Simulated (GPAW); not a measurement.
# Cost against accuracy in the optics of BeTe, part 2 of 2

Aim: to see which settings the spectrum of BeTe depends on, and what each costs. The cell comes from an older database entry, whose edges can differ from later determinations, mostly by under a per cent.

GPAW 26.7.0; DFT, RPBE, plane-wave PAW (GPAW data sets), scalar-relativistic, RPA, optical limit.

So far, electronic dielectric constant ε∞, mean over x, y and z (by symmetry where fewer were run): step 4 (dielectric function, RPA) 6.90.

The database entry behind the starting cell differs from later determinations by our own check (an axis about 1.5 % short against later determinations), so it need not match the best structure at ambient conditions.

## Step 8: Coarser mesh, 8×8×8

A change of the response mesh tests the sum over the zone.

This step: DFT, RPBE, plane-wave PAW (GPAW data sets), scalar-relativistic, bands at fixed density (GPAW 26.7.0).

File nscf.py:

```python
from ase.dft.bandgap import bandgap
from gpaw import GPAW, FermiDirac

calc = GPAW('gs.gpw').fixed_density(kpts={'size': (8, 8, 8), 'gamma': True}, nbands=22, convergence={'bands': 16},
                                    occupations=FermiDirac(0.001), txt='nscf.txt')
print('gap (eV)', bandgap(calc, output=None)[0])
print('direct gap (eV)', bandgap(calc, direct=True, output=None)[0])
calc.write('full.gpw', mode='all')
```

On the command line:

```
$ OMP_NUM_THREADS=1 python nscf.py
```

Numbers of over 12 decimals in the logs are rounded to 6 here.

Output:

```text
Diagonalizing LCAO Hamiltonian
Converting LCAO to pw mode
convergence criteria:
- Maximum integral of absolute [eigenst]ate change: 4e-08 eV^2 / valence electron
maximum number of iterations: 150

SCF iterations
|iter     |      energy | eigst |  dens |
|iter:   1||             | +2.74 |       |
|iter:   2||             | +1.34 |       |
|iter:   3||             | -0.73 |       |
|iter:   4||             | -2.33 |       |
|iter:   5||             | -3.97 |       |
|iter:   6||             | -5.24 |       |
|iter:   7||             | -6.68 |       |
|iter:   8||             | -7.64c|       |
SCF steps: 8
  __  _  _
 | _ |_)|_||  |
 |__||  | ||/\| - 26.7.0

Versions:
  Python: 3.12.14
  ASE:    3.29.0
  Numpy:  2.5.5
  Scipy:  1.18.1
  Libxc:  7.0.0

Input parameters:
  mode=PW(ecut=400.0),
  convergence={'bands': 16},
  gpts=array([20, 20, 20]),
  kpts=MonkhorstPack(size=(8, 8, 8), gamma=True),
  maxiter=150,
  nbands=22,
  occupations=Occupations(name='fermi-dirac', width=0.001, fixmagmom=False),
  parallel={},
  xc=XC(name='RPBE')

--- standard output ---
gap (eV) 1.939781
direct gap (eV) 3.606394
```

Elapsed: 6.5 s, on 1 thread of Arm Neoverse V2, shared host; peak memory 0.14 GiB.

Against step 3 (now k-mesh 8×8×8), the gap on the k-mesh stays at 1.94 eV.

## Step 9: Dielectric function on the coarser mesh, 8×8×8

This step: DFT, RPBE, plane-wave PAW (GPAW data sets), scalar-relativistic, RPA, optical limit (GPAW 26.7.0).

File df.py:

```python
from gpaw.response.df import DielectricFunction

df = DielectricFunction('full.gpw', frequencies={'type': 'nonlinear', 'domega0': 0.03, 'omega2': 8},
                        ecut=50,
                        eta=0.1,
                        nbands=16,
                        txt='df.txt')
for direction in ['x']:
    df.get_dielectric_function(xc='RPA', direction=direction, filename=f'df_{direction}.csv')
```

On the command line:

```
$ OMP_NUM_THREADS=1 python df.py
```

Output:

```text
Using integrator: PointIntegrator
NonLinearFrequencyDescriptor(from 0.000 to 37.517 eV, 426 points)
Nonperiodic BCs:  [False False False]
Using integrator: PointIntegrator
NonLinearFrequencyDescriptor(from 0.000 to 37.517 eV, 426 points)
Nonperiodic BCs:  [False False False]

Calculating chi0 body with:
    Ground state adapter containing:
    Number of spins: 1
    Number of kpoints: 512
    Number of irreducible kpoints: 29
    Number of completely occupied states: 4
    Number of partially occupied states: 4

    Linear response parametrization:
    q_c: [0.0, 0.0, 0.0]
[...]
Calculating chi0 optical extensions with:
    Ground state adapter containing:
    Number of spins: 1
    Number of kpoints: 512
    Number of irreducible kpoints: 29
    Number of completely occupied states: 4
    Number of partially occupied states: 4

    Linear response parametrization:
    Number of frequency points: 426
    Planewave cutoff: 50.0
    Number of bands: 16
    Number of planewaves: 27
    Broadening (eta): 0.1
Integrating chi0 head and wings.

Symmetries of q_c:
    Direct symmetries (Uq -> q): 24
    Indirect symmetries (TUq -> q): 24
In total 48 allowed symmetries.

29 groups of equivalent kpoints. 94.3359375% reduction.

Integral kind: spectral function wings
```

The job ended after 2 s (1 thread; peak memory 0.18 GiB).

Numbers from this step:

```
electronic dielectric constant ε∞, mean over x, y and z (by symmetry where fewer were run) : 7.019
```

The sum runs over mesh points 0.25 Å⁻¹ apart with no interpolation, so peaks are partly noise of the mesh and static values carry its error.

The Im ε has structure finer than the step of the table below, so its rows give means over 1 eV, whole bins alone (the curve runs from 0 to 15.0 eV). Peaks (eV: height): base run 5.2: 22.6, 5.5: 23.1; dielectric function on the coarser mesh, 8×8×8 5.2: 31.7, 5.8: 11.2, 6.7: 13.9.

The runs together. The Im ε by photon energy; means over each step:

| photon energy (eV) | base run | dielectric function on the coarser mesh, 8×8×8 |
| --- | --- | --- |
| 1 | 0.0429 | 0.0453 |
| 2 | 0.114 | 0.122 |
| 3 | 0.369 | 0.443 |
| 4 | 4.84 | 6.43 |
| 5 | 16.5 | 16.7 |
| 6 | 12.5 | 9.34 |
| 7 | 6.98 | 10.2 |
| 8 | 3.78 | 2.41 |
| 9 | 2.51 | 2.31 |
| 10 | 1.97 | 2.28 |
| 11 | 1.37 | 1.28 |
| 12 | 1.06 | 1.11 |
| 13 | 0.832 | 0.775 |
| 14 | 0.680 | 0.667 |

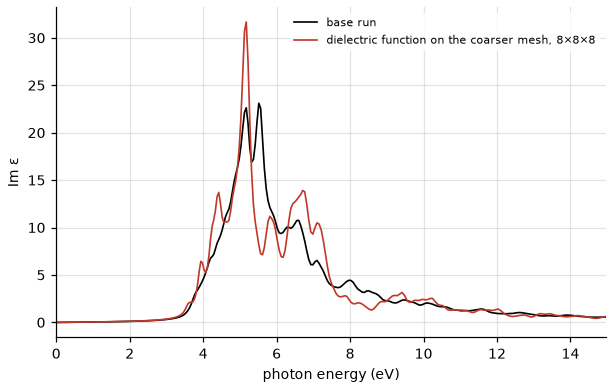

Im ε, plotted against photon energy.

ε∞ goes from 6.90 to 7.02, in 25 % of the base run's time with the bands' step included (this step alone took 2 s, against 4.5 s).

## Step 10: Runs side by side

Times include the step that made the bands; memory is that of the last step alone.

Times are for 1 thread of Arm Neoverse V2, shared host. The runs compared:

| no. | run | electronic dielectric constant ε∞, mean over x, y and z (by symmetry where fewer were run) | time | memory (GiB) |
| --- | --- | --- | --- | --- |
| 1 | dielectric function, RPA | 6.903 | 35 s | 0.19 |
| 2 | broadening, 0.5 eV | 6.857 | 35 s | 0.19 |
| 3 | long-range kernel, α = 0.8 with scissors of 1 eV | 8.533 | 35 s | 0.19 |
| 4 | local-field cutoff, 100 eV | 6.734 | 37 s | 0.42 |
| 5 | dielectric function on the coarser mesh, 8×8×8 (k not converged) | 7.019 | 8.5 s | 0.18 |

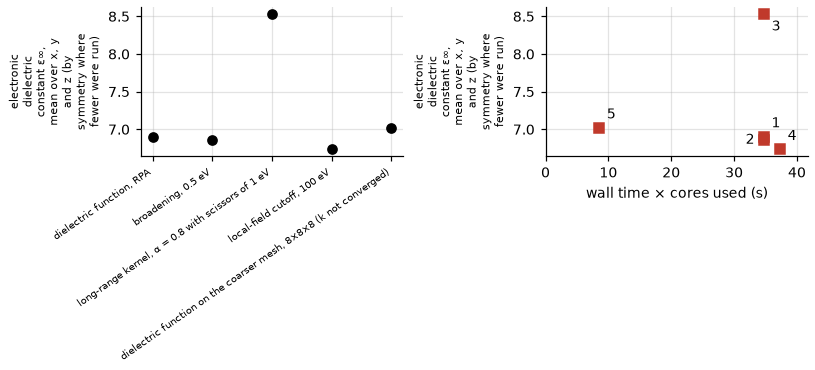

The series as plots; the last panel sets the first result against cost, with the runs numbered as in the table.

## Step 11: Results

* electronic dielectric constant ε∞, mean over x, y and z (by symmetry where fewer were run) (RPA): 6.90
* main peak of Im epsilon, first axis: 5.53 eV

What this shows: ε∞ moves most in “long-range kernel, α = 0.8 with scissors of 1 eV” (+24 %), “local-field cutoff, 100 eV” (-2 %) and “dielectric function on the coarser mesh, 8×8×8” (+2 %). It changes by under 1 % in “broadening, 0.5 eV”. On the mesh the gap is 1.94 eV and the least direct gap 3.61 eV, so on this mesh the band edges lie at different points. Across the runs of step 10 the electronic dielectric constant ε∞, mean over x, y and z (by symmetry where fewer were run) runs from 6.73 (local-field cutoff, 100 eV) to 8.53 (long-range kernel, α = 0.8 with scissors of 1 eV), while the wall time spans a factor of 4.4. In the base spectrum excitons and phonon-assisted transitions are missing; RPBE gaps are as a rule too small, which pulls the onset down and ε∞ up. Long-range and bootstrap kernels model the attraction of electron and hole only roughly. Spin-orbit coupling is left out although heavy atoms are present. The sum runs over mesh points, so small or evenly spaced maxima can still be ripples of the mesh. Besides steps told in other documents, this task had 2 runs with a known fault of program or setting; those not told in a step above aren't shown.

[Machine, clock and banner lines and Python warnings are left out of the logs.]

[Logs are printed without paths, hosts, clocks, repeated set-up lines and the standing remarks that a program may print on its own settings, such as how far it seeks lower states.]

[Hosts, paths, dates, database ids (printed as entryN), source tags and the programs' standing remarks are cut or masked in the printed files.]
